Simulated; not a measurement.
# AlNi3: rigid cleavage

The task, for AlNi3: open the crystal across a (1 0 0) plane.

Program: an electronic-structure code. Level of theory: DFT PBEsol, scalar-relativistic, plane waves, PAW. These are calculated values, not measurements.

3 further runs of the same task are left out: 1 that didn't finish, 2 set aside as unsound or not needed.

### 1 The structure to begin with

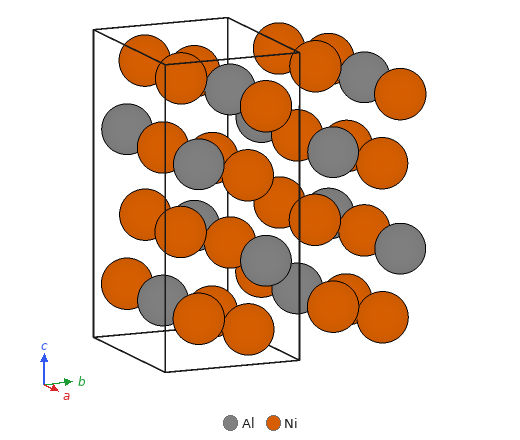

The starting structure, seen slightly off an axis (aluminium grey, nickel orange). 1×2×1 cells are drawn. Atoms on the faces are drawn again on the opposite ones.

Coordinates:

```
CELL_PARAMETERS angstrom
2.50206 -4.33370 0.00000
0.00000 0.00000 -4.02634
7.50618 4.33370 0.00000
ATOMIC_POSITIONS crystal
Al 0.00000 0.75000 0.33333
Al 0.50000 0.75000 0.83333
Al 0.50000 0.25000 0.16667
Al 0.00000 0.25000 0.66667
Ni 0.00000 0.25000 0.16435
Ni 0.50000 0.25000 0.66435
Ni 0.25347 0.25000 0.41782
Ni 0.75347 0.25000 0.91782
Ni 0.74653 0.25000 0.41782
Ni 0.24653 0.25000 0.91782
Ni 0.50000 0.75000 0.33565
Ni 0.00000 0.75000 0.83565
Ni 0.24653 0.75000 0.08218
Ni 0.74653 0.75000 0.58218
Ni 0.75347 0.75000 0.08218
Ni 0.25347 0.75000 0.58218
```

It goes back to an entry of the Materials Project, which need not be the stable form.

It is built from the cell relaxed beforehand with the same method (10.91 Å³/atom).

### 2 The undisturbed cell

Contents of input.yaml:

```yaml
crystal:
  lattice:
    - [2.5020612365, -4.3336971853, 0.0]
    - [0.0, 0.0, -4.0263413924]
    - [7.5061837095, 4.3336971853, 0.0]
  atoms:
    - { symbol: Al, position: [1.0, 0.75, 0.3333333333] }
    - { symbol: Al, position: [0.5, 0.75, 0.8333333333] }
    - { symbol: Al, position: [0.5, 0.25, 0.1666666667] }
    - { symbol: Al, position: [0.0, 0.25, 0.6666666667] }
    - { symbol: Ni, position: [0.0, 0.25, 0.1643501846], spin: -0.2 }
    - { symbol: Ni, position: [0.5, 0.25, 0.6643501846], spin: -0.2 }
    - { symbol: Ni, position: [0.2534747231, 0.25, 0.4178249077], spin: -0.2 }
    - { symbol: Ni, position: [0.7534747231, 0.25, 0.9178249077], spin: -0.2 }
    - { symbol: Ni, position: [0.7465252769, 0.25, 0.4178249077], spin: -0.2 }
    - { symbol: Ni, position: [0.2465252769, 0.25, 0.9178249077], spin: -0.2 }
    - { symbol: Ni, position: [0.5, 0.75, 0.3356498154], spin: -0.2 }
    - { symbol: Ni, position: [1.0, 0.75, 0.8356498154], spin: -0.2 }
    - { symbol: Ni, position: [0.2465252769, 0.75, 0.0821750923], spin: -0.2 }
    - { symbol: Ni, position: [0.7465252769, 0.75, 0.5821750923], spin: -0.2 }
    - { symbol: Ni, position: [0.7534747231, 0.75, 0.0821750923], spin: -0.2 }
    - { symbol: Ni, position: [0.2534747231, 0.75, 0.5821750923], spin: -0.2 }
basis:
  ecutwfc: 420
kpoints:
  mp_grid: { grid: [8, 10, 5] }
hamiltonian:
  xc: pbesol
scf:
  occupations: { method: gaussian, width: 0.15 }
output:
  forces: true
  stress: true
  eigenvalues: true
  populations: true
  write_density: true
  write_potential: true
  elf: true
  volumetric_format: npy
magnetization:
  spin_polarized: true
```

Launch:

```console
> dft run input.yaml --threads 2 --pin off --max-ram 5120MiB --backend cpu --events-out ev --progress --plain --runs-dir out
```

The log of the run, shortened:

```text
Warning: RAYON_NUM_THREADS=2 ignored (pool sized by the plan → 2); use --threads N
[...]
Pseudopotentials: kind: paw
Pseudopotential: Al, paw, valence charge 3, recommended cutoff 420 eV (normal), Al.paw
Pseudopotential: Ni, paw, valence charge 18, recommended cutoff 420 eV (normal), Ni.paw
Functional definition: PBEsol
[...]
Crystal: 16 atoms, lattice volume = 174.633 Å³
Basis set: ecut = 420 eV, 3393 PW (Γ), exchange–correlation on 72×54×120 points (8 copies of the dense FFT grid, shifted against one another)
Bands: 139, of which v1, the nominal top of the filled ones, is band 114 counted from 1 (113 counted from 0)
Symmetry: 16 space group operations
Space group: P63/mmc (ITA 194), of the structure as read, at distance tolerance 5.6e-5 Å
Magnetic group: BNS 194.263 (UNI 1493), of the structure as read, at distance tolerance 5.6e-5 Å
k-points: 90 of 400
[...]
Starting moments: Σ|m| = 2.4 μB on 12 of 16 sites
[...]
SCF iter   1: F=—  HF=-71753.387953 eV  |F-HF|=—  |Δ(HF+E_count)|=         —  Δρ=5.98e-2 (↑5.98e-2 ↓3.99e-2)  dr2=9.81e0  dr2_m=1.75e-1  M=-2.724 μB ∫|m|=3.044 μB  β_m=0.30  ethr=3.10e-3  ⟨swp⟩=5.0  Hψ=86536  notcnv=0  defer=641
[...]
spin=Collinear: Kerker preconditioning applied to the charge; magnetization (m = ρ↑ − ρ↓) channel mixes plain (no charge-response kernel on spin).
[...]
Spin contamination: 0.0202 ħ² per cell (⟨S²⟩ above its minimum at these occupations)
[...]
Free energy (F): -71764.894697 eV
[...]
E sigma→0 (E₀):  -71764.797296 eV
Entropy (-TS):   -0.194803 eV (-12.175 meV/atom)
Fermi energy:    16.371363 eV
[...]
--- Forces (eV/Å), atoms counted from 1 ---
  atom   1  Al    -0.00029484    -0.00017023     0.00000000
  atom   2  Al    -0.00029484    -0.00017023     0.00000000
  atom   3  Al     0.00029484     0.00017023     0.00000000
  atom   4  Al     0.00029484     0.00017023     0.00000000
  atom   5  Ni     0.00443507     0.00256059    -0.00000000
  atom   6  Ni     0.00443507     0.00256059    -0.00000000
  atom   7  Ni    -0.00343140     0.00278259     0.00000000
  atom   8  Ni    -0.00343140     0.00278259     0.00000000
[...]
--- Stress (GPa, compression-positive) ---
        0.066810       0.008692       0.000000
        0.008692       0.056773       0.000000
       -0.000000      -0.000000       0.002229
  P = ⅓ Tr σ = 0.0419 GPa (0.419 kbar)
--- Band table (eV; the first three rows and the last of 180) ---
[...]
--- Löwdin populations: 16 sites ---
  site symbol       q [e]    m [muB]
     0     Al      3.6246     0.0238
     1     Al      3.6246     0.0238
     2     Al      3.6246     0.0238
     3     Al      3.6246     0.0238
     4     Ni     17.6157    -0.1510
     5     Ni     17.6157    -0.1510
     6     Ni     17.6156    -0.1516
     7     Ni     17.6156    -0.1516
     8     Ni     17.6156    -0.1516
     9     Ni     17.6156    -0.1516
    10     Ni     17.6157    -0.1510
    11     Ni     17.6157    -0.1510
    12     Ni     17.6156    -0.1516
    13     Ni     17.6156    -0.1516
    14     Ni     17.6156    -0.1516
    15     Ni     17.6156    -0.1516
  spilling = 0.009274 (of n_electrons = 228.000000)
```

Wall time 2.8 min (2 threads of Intel Xeon 6975P-C (Granite Rapids), shared host); peak memory 2.7 GiB.

By site:

```
atom  moment in the atom's sphere (μB)  Löwdin electrons
 Al1                              0.01              3.62
 Al2                              0.01              3.62
 Al3                              0.01              3.62
 Al4                              0.01              3.62
 Ni5                             -0.15             17.62
 Ni6                             -0.15             17.62
 Ni7                             -0.15             17.62
 Ni8                             -0.15             17.62
 Ni9                             -0.15             17.62
Ni10                             -0.15             17.62
Ni11                             -0.15             17.62
Ni12                             -0.15             17.62
Ni13                             -0.15             17.62
Ni14                             -0.15             17.62
Ni15                             -0.15             17.62
Ni16                             -0.15             17.62
```

The Löwdin counts miss 2.11 of the 228 electrons, which the atomic orbitals do not span, so they are no charges.

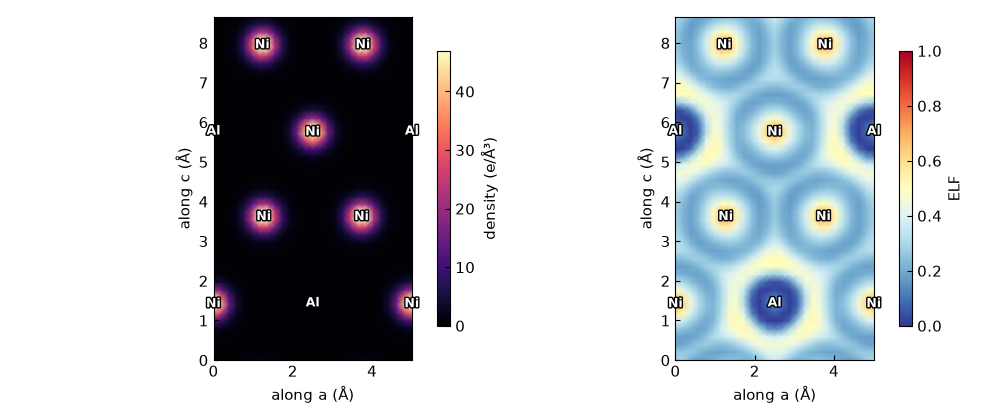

Density (left) and ELF (right) in a lattice plane of the grid's cell (edges 5.00 and 8.67 Å, at 0.250 of the third edge), which holds Al and Ni. Only atoms in the plane are labelled; the density scale stops at 46.94 e/Å³. Both are smooth fields of the valence electrons: close to the nuclei they are not physical.

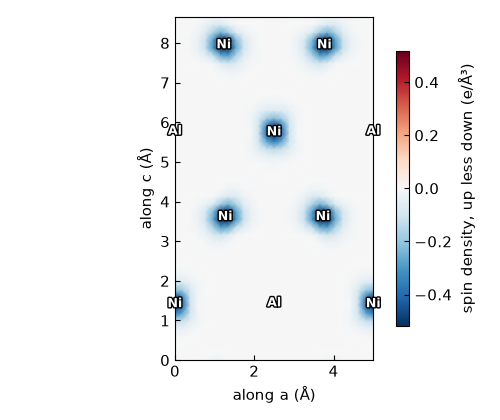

Spin density in a lattice plane of the grid's cell (edges 5.00 and 8.67 Å, at 0.250 of the third edge), which holds Al and Ni.

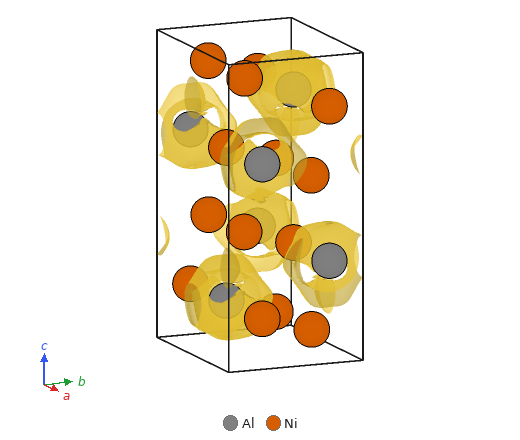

Surface of ELF = 0.46, drawn in one cell.

Outside the cores ELF peaks at 0.53 beside Al, off the lines to its neighbours, 1.0 Å from Al; 0.52 in the shell around Al, 1.1 Å from Al.

The cell is repeated 2 times, 16 atoms in all. Reference values: F = -71764.8947 eV; pressure 0.04 GPa; largest force 0.005 eV/Å; gap on the mesh none (metal).

### 3 Next: rigid cleavage

The cut lies on the cell's a–b face, a (1 0 0) plane of area 20.15 Å², between layers 1.42 Å apart (Ni below, Ni above); the cell is 8.7 Å thick. Vector c is lengthened by d along the normal with the atoms' Cartesian places fixed: one unrelaxed cut per cell.

### 4 d = 1.00 Å

Contents of input.yaml:

```yaml
crystal:
  lattice:
    - [2.5020612365, -4.3336971853, 0.0]
    - [0.0, 0.0, -4.0263413924]
    - [8.3722091133, 4.8336971853, 0.0]
  atoms:
    - { symbol: Al, position: [1.0, 0.75, 0.7471329259] }
    - { symbol: Al, position: [0.5, 0.75, 0.2988531703] }
    - { symbol: Al, position: [0.5, 0.25, 0.5977063408] }
    - { symbol: Al, position: [0.0, 0.25, 0.1494265852] }
    - { symbol: Ni, position: [0.0, 0.25, 0.5956294767], spin: -0.2 }
    - { symbol: Ni, position: [0.5, 0.25, 0.1473497212], spin: -0.2 }
    - { symbol: Ni, position: [0.2534747231, 0.25, 0.8228846505], spin: -0.2 }
    - { symbol: Ni, position: [0.7534747231, 0.25, 0.374604895], spin: -0.2 }
    - { symbol: Ni, position: [0.7465252769, 0.25, 0.8228846505], spin: -0.2 }
    - { symbol: Ni, position: [0.2465252769, 0.25, 0.374604895], spin: -0.2 }
    - { symbol: Ni, position: [0.5, 0.75, 0.74920979], spin: -0.2 }
    - { symbol: Ni, position: [1.0, 0.75, 0.3009300344], spin: -0.2 }
    - { symbol: Ni, position: [0.2465252769, 0.75, 0.5219546161], spin: -0.2 }
    - { symbol: Ni, position: [0.7465252769, 0.75, 0.0736748606], spin: -0.2 }
    - { symbol: Ni, position: [0.7534747231, 0.75, 0.5219546161], spin: -0.2 }
    - { symbol: Ni, position: [0.2534747231, 0.75, 0.0736748606], spin: -0.2 }
basis:
  ecutwfc: 420
kpoints:
  mp_grid: { grid: [8, 10, 5] }
hamiltonian:
  xc: pbesol
scf:
  occupations: { method: gaussian, width: 0.15 }
output:
  forces: true
  stress: true
  eigenvalues: true
  populations: true
magnetization:
  spin_polarized: true
```

Launch:

```console
> dft run input.yaml --threads 2 --pin off --max-ram 5120MiB --backend cpu --events-out ev --progress --plain --runs-dir out
```

The log of the run, shortened:

```text
Warning: RAYON_NUM_THREADS=2 ignored (pool sized by the plan → 2); use --threads N
[...]
Pseudopotentials: kind: paw
Pseudopotential: Al, paw, valence charge 3, recommended cutoff 420 eV (normal), Al.paw
Pseudopotential: Ni, paw, valence charge 18, recommended cutoff 420 eV (normal), Ni.paw
Functional definition: PBEsol
[...]
Crystal: 16 atoms, lattice volume = 194.782 Å³
Basis set: ecut = 420 eV, 3805 PW (Γ), exchange–correlation on 72×54×144 points (8 copies of the dense FFT grid, shifted against one another)
Bands: 139, of which v1, the nominal top of the filled ones, is band 114 counted from 1 (113 counted from 0)
Symmetry: 8 space group operations
Space group: Pmma (ITA 51), of the structure as read, at distance tolerance 5.8e-5 Å
Magnetic group: BNS 51.289 (UNI 387), of the structure as read, at distance tolerance 5.8e-5 Å
k-points: 90 of 400
[...]
Starting moments: Σ|m| = 2.4 μB on 12 of 16 sites
[...]
  atom   7  Ni     0.69703001     0.33871466     0.00000000
  atom   8  Ni     0.00817945     0.03981061     0.00000000
[...]
--- Stress (GPa, compression-positive) ---
       -9.135582      -2.841059      -0.000000
       -2.841059      -5.855010       0.000000
       -0.000000       0.000000      -3.989216
  P = ⅓ Tr σ = -6.3266 GPa (-63.266 kbar)
--- Band table (eV; the first three rows and the last of 180) ---
[...]
--- Löwdin populations: 16 sites ---
  site symbol       q [e]    m [muB]
     0     Al      3.6169     0.0182
     1     Al      3.5983     0.0164
     2     Al      3.5983     0.0164
     3     Al      3.6169     0.0182
     4     Ni     17.6067    -0.1228
     5     Ni     17.6250    -0.0930
     6     Ni     17.6303    -0.0969
     7     Ni     17.6223    -0.1246
     8     Ni     17.6303    -0.0969
     9     Ni     17.6223    -0.1246
    10     Ni     17.6250    -0.0930
    11     Ni     17.6067    -0.1228
    12     Ni     17.6223    -0.1246
    13     Ni     17.6303    -0.0969
    14     Ni     17.6223    -0.1246
    15     Ni     17.6303    -0.0969
  spilling = 0.009192 (of n_electrons = 228.000000)
```

Wall time 3.9 min (2 threads of Intel Xeon 6975P-C (Granite Rapids), shared host); peak memory 3 GiB.

Per atom:

```csv
atom,moment in the atom's sphere (μB),Löwdin electrons
Al1,0.01,3.62
Al2,0.01,3.60
Al3,0.01,3.60
Al4,0.01,3.62
Ni5,-0.12,17.61
Ni6,-0.09,17.62
Ni7,-0.10,17.63
Ni8,-0.13,17.62
Ni9,-0.10,17.63
Ni10,-0.13,17.62
Ni11,-0.09,17.62
Ni12,-0.12,17.61
Ni13,-0.13,17.62
Ni14,-0.10,17.63
Ni15,-0.13,17.62
Ni16,-0.10,17.63
```

The Löwdin counts miss 2.09 of the 228 electrons, which the atomic orbitals do not span, so they are no charges.

### 5 Point d = 3.00 Å

Contents of input.yaml:

```yaml
crystal:
  lattice:
    - [2.5020612365, -4.3336971853, 0.0]
    - [0.0, 0.0, -4.0263413924]
    - [10.1042599209, 5.8336971853, 0.0]
  atoms:
    - { symbol: Al, position: [1.0, 0.75, 0.6190609842] }
    - { symbol: Al, position: [0.5, 0.75, 0.2476243937] }
    - { symbol: Al, position: [0.5, 0.25, 0.4952487874] }
    - { symbol: Al, position: [0.0, 0.25, 0.1238121969] }
    - { symbol: Ni, position: [0.0, 0.25, 0.493527935], spin: -0.2 }
    - { symbol: Ni, position: [0.5, 0.25, 0.1220913444], spin: -0.2 }
    - { symbol: Ni, position: [0.2534747231, 0.25, 0.6818275088], spin: -0.2 }
    - { symbol: Ni, position: [0.7534747231, 0.25, 0.3103909183], spin: -0.2 }
    - { symbol: Ni, position: [0.7465252769, 0.25, 0.6818275088], spin: -0.2 }
    - { symbol: Ni, position: [0.2465252769, 0.25, 0.3103909183], spin: -0.2 }
    - { symbol: Ni, position: [0.5, 0.75, 0.6207818366], spin: -0.2 }
    - { symbol: Ni, position: [1.0, 0.75, 0.2493452461], spin: -0.2 }
    - { symbol: Ni, position: [0.2465252769, 0.75, 0.4324822627], spin: -0.2 }
    - { symbol: Ni, position: [0.7465252769, 0.75, 0.0610456722], spin: -0.2 }
    - { symbol: Ni, position: [0.7534747231, 0.75, 0.4324822627], spin: -0.2 }
    - { symbol: Ni, position: [0.2534747231, 0.75, 0.0610456722], spin: -0.2 }
basis:
  ecutwfc: 420
kpoints:
  mp_grid: { grid: [8, 10, 5] }
hamiltonian:
  xc: pbesol
scf:
  occupations: { method: gaussian, width: 0.15 }
output:
  forces: true
  stress: true
  eigenvalues: true
  populations: true
magnetization:
  spin_polarized: true
```

Launch:

```console
> dft run input.yaml --threads 2 --pin off --max-ram 5120MiB --backend cpu --events-out ev --progress --plain --runs-dir out
```

The log of the run, shortened:

```text
Warning: RAYON_NUM_THREADS=2 ignored (pool sized by the plan → 2); use --threads N
[...]
Pseudopotentials: kind: paw
Pseudopotential: Al, paw, valence charge 3, recommended cutoff 420 eV (normal), Al.paw
Pseudopotential: Ni, paw, valence charge 18, recommended cutoff 420 eV (normal), Ni.paw
Functional definition: PBEsol
[...]
Crystal: 16 atoms, lattice volume = 235.078 Å³
Basis set: ecut = 420 eV, 4599 PW (Γ), exchange–correlation on 72×54×160 points (8 copies of the dense FFT grid, shifted against one another)
Bands: 139, of which v1, the nominal top of the filled ones, is band 114 counted from 1 (113 counted from 0)
Symmetry: 8 space group operations
Space group: Pmma (ITA 51), of the structure as read, at distance tolerance 6.2e-5 Å
Magnetic group: BNS 51.289 (UNI 387), of the structure as read, at distance tolerance 6.2e-5 Å
k-points: 90 of 400
[...]
Starting moments: Σ|m| = 2.4 μB on 12 of 16 sites
[...]
  atom   7  Ni    -0.44927208    -0.26762706    -0.00000000
  atom   8  Ni     0.05109861     0.04452305    -0.00000000
[...]
--- Stress (GPa, compression-positive) ---
       -3.621442       0.691184      -0.000000
        0.691184      -4.419552       0.000000
       -0.000000       0.000000      -2.914886
  P = ⅓ Tr σ = -3.6520 GPa (-36.520 kbar)
--- Band table (eV; the first three rows and the last of 180) ---
[...]
--- Löwdin populations: 16 sites ---
  site symbol       q [e]    m [muB]
     0     Al      3.5900     0.0228
     1     Al      3.5912     0.0189
     2     Al      3.5912     0.0189
     3     Al      3.5900     0.0228
     4     Ni     17.6098    -0.2227
     5     Ni     17.6236    -0.2048
     6     Ni     17.6512    -0.2197
     7     Ni     17.6253    -0.1870
     8     Ni     17.6512    -0.2197
     9     Ni     17.6253    -0.1870
    10     Ni     17.6236    -0.2048
    11     Ni     17.6098    -0.2227
    12     Ni     17.6253    -0.1870
    13     Ni     17.6512    -0.2197
    14     Ni     17.6253    -0.1870
    15     Ni     17.6512    -0.2197
  spilling = 0.009057 (of n_electrons = 228.000000)
```

It took 5.1 min on 2 threads of Intel Xeon 6975P-C (Granite Rapids), shared host; peak memory 3.5 GiB.

### 6 At d = 0.50 Å

Contents of input.yaml:

```yaml
crystal:
  lattice:
    - [2.5020612365, -4.3336971853, 0.0]
    - [0.0, 0.0, -4.0263413924]
    - [7.9391964114, 4.5836971853, 0.0]
  atoms:
    - { symbol: Al, position: [1.0, 0.75, 0.787882396] }
    - { symbol: Al, position: [0.5, 0.75, 0.3151529584] }
    - { symbol: Al, position: [0.5, 0.25, 0.6303059169] }
    - { symbol: Al, position: [0.0, 0.25, 0.1575764792] }
    - { symbol: Ni, position: [0.0, 0.25, 0.6281157783], spin: -0.2 }
    - { symbol: Ni, position: [0.5, 0.25, 0.1553863407], spin: -0.2 }
    - { symbol: Ni, position: [0.2534747231, 0.25, 0.8677657049], spin: -0.2 }
    - { symbol: Ni, position: [0.7534747231, 0.25, 0.3950362673], spin: -0.2 }
    - { symbol: Ni, position: [0.7465252769, 0.25, 0.8677657049], spin: -0.2 }
    - { symbol: Ni, position: [0.2465252769, 0.25, 0.3950362673], spin: -0.2 }
    - { symbol: Ni, position: [0.5, 0.75, 0.7900725346], spin: -0.2 }
    - { symbol: Ni, position: [1.0, 0.75, 0.3173430969], spin: -0.2 }
    - { symbol: Ni, position: [0.2465252769, 0.75, 0.550422608], spin: -0.2 }
    - { symbol: Ni, position: [0.7465252769, 0.75, 0.0776931703], spin: -0.2 }
    - { symbol: Ni, position: [0.7534747231, 0.75, 0.550422608], spin: -0.2 }
    - { symbol: Ni, position: [0.2534747231, 0.75, 0.0776931703], spin: -0.2 }
basis:
  ecutwfc: 420
kpoints:
  mp_grid: { grid: [8, 10, 5] }
hamiltonian:
  xc: pbesol
scf:
  occupations: { method: gaussian, width: 0.15 }
output:
  forces: true
  stress: true
  eigenvalues: true
  populations: true
magnetization:
  spin_polarized: true
```

Launch:

```console
> dft run input.yaml --threads 2 --pin off --max-ram 5120MiB --backend cpu --events-out ev --progress --plain --runs-dir out
```

The log of the run, shortened:

```text
Warning: RAYON_NUM_THREADS=2 ignored (pool sized by the plan → 2); use --threads N
[...]
Pseudopotentials: kind: paw
Pseudopotential: Al, paw, valence charge 3, recommended cutoff 420 eV (normal), Al.paw
Pseudopotential: Ni, paw, valence charge 18, recommended cutoff 420 eV (normal), Ni.paw
Functional definition: PBEsol
[...]
Crystal: 16 atoms, lattice volume = 184.707 Å³
Basis set: ecut = 420 eV, 3635 PW (Γ), exchange–correlation on 72×54×128 points (8 copies of the dense FFT grid, shifted against one another)
Bands: 139, of which v1, the nominal top of the filled ones, is band 114 counted from 1 (113 counted from 0)
Symmetry: 8 space group operations
Space group: Pmma (ITA 51), of the structure as read, at distance tolerance 5.7e-5 Å
Magnetic group: BNS 51.289 (UNI 387), of the structure as read, at distance tolerance 5.7e-5 Å
k-points: 90 of 400
[...]
Starting moments: Σ|m| = 2.4 μB on 12 of 16 sites
[...]
  atom   7  Ni     1.01367614     0.54071811    -0.00000000
  atom   8  Ni     0.00128489     0.02582044    -0.00000000
[...]
--- Stress (GPa, compression-positive) ---
       -8.940040      -3.203671       0.000000
       -3.203671      -5.240759       0.000000
        0.000000       0.000000      -3.714512
  P = ⅓ Tr σ = -5.9651 GPa (-59.651 kbar)
--- Band table (eV; the first three rows and the last of 180) ---
[...]
--- Löwdin populations: 16 sites ---
  site symbol       q [e]    m [muB]
     0     Al      3.6320     0.0216
     1     Al      3.6129     0.0197
     2     Al      3.6129     0.0197
     3     Al      3.6320     0.0216
     4     Ni     17.6086    -0.1366
     5     Ni     17.6205    -0.1192
     6     Ni     17.6164    -0.1227
     7     Ni     17.6186    -0.1364
     8     Ni     17.6164    -0.1227
     9     Ni     17.6186    -0.1364
    10     Ni     17.6205    -0.1192
    11     Ni     17.6086    -0.1366
    12     Ni     17.6186    -0.1364
    13     Ni     17.6164    -0.1227
    14     Ni     17.6186    -0.1364
    15     Ni     17.6164    -0.1227
  spilling = 0.009261 (of n_electrons = 228.000000)
```

Wall time 3.5 min (2 threads of Intel Xeon 6975P-C (Granite Rapids), shared host); peak memory 2.9 GiB.

### 7 The scan collected

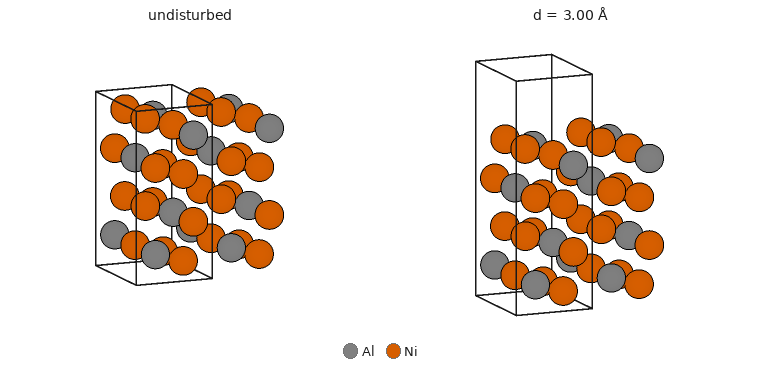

The undisturbed cell and the costliest point of the scan, at one scale, with neighbouring cells.

The scan, with free energies counted from the undisturbed cell:

| d (Å) | energy (J/m²) | traction (GPa) | moment (μB/cell) |
| --- | --- | --- | --- |
| 0.00 | 0.00 | -0.1 | -1.67 |
| 0.50 | 1.18 | 34.1 | -1.42 |
| 1.00 | 2.78 | 27.6 | -1.21 |
| 3.00 | 5.00 | 2.0 | -2.34 |

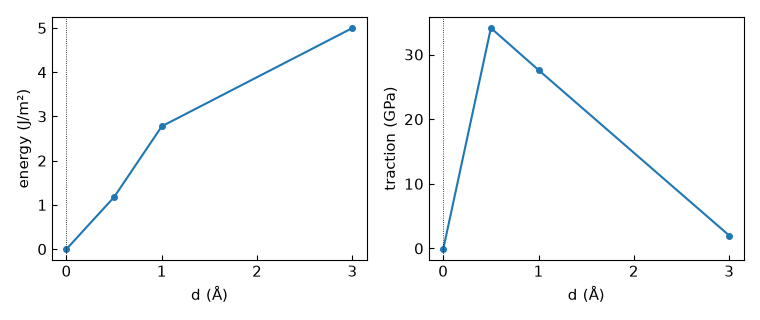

energy and traction along the scan.

### 8 Summary of results

| quantity | value |
| --- | --- |
| energy at d = 3.00 Å | 5.00 J/m² |
| largest traction sampled | 34.1 GPa at d = 0.50 Å |

In words: At the widest gap sampled, 3.00 Å, the traction is still 2.0 GPa, so 5.00 J/m² is not yet the full work of separation. The traction peaks at 34.1 GPa near 0.50 Å, an estimate of the ideal strength of rigid blocks on this coarse sampling.
